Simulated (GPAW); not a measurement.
# Electron bands of YN

YN (space group P6₃/mmc, No. 194), with a = 4.040 Å and c = 4.930 Å. These bands were taken from an LDA calculation by GPAW (a plane-wave cutoff of 600 eV). Dots are the computed points. Zero is the top of the valence band.

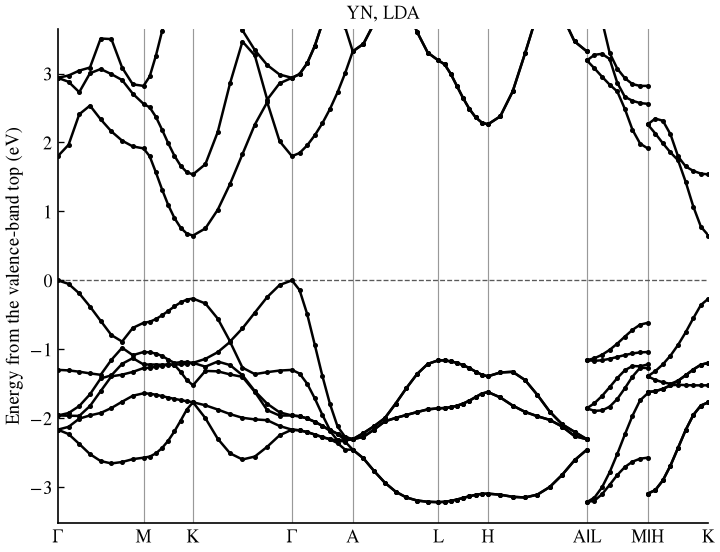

Along this path the valence-band top lies at Γ and the conduction-band bottom at K. The gap between them is 0.65 eV and indirect; the smallest vertical gap is 0.91 eV, at K. The top valence bands (6 of them) reach down to −3.2 eV. Gaps from LDA tend to fall short of measured ones, often by a third or more. This is not the usual form of YN, which has the space group Fm3̄m.

Wall times in the study that this comes from, which may hold more runs than are used here (GPAW, LDA, YN, 4 atoms, cutoff 600 eV), all on 4 MPI ranks of Arm Neoverse V2, shared host:

| run | k-mesh | wall time |
| --- | --- | --- |
| SCF | 6×6×6 | 13 s |
| bands | – | 18 s |

Each time is that of one step. Some steps read the files of earlier runs, which need not all be listed here.
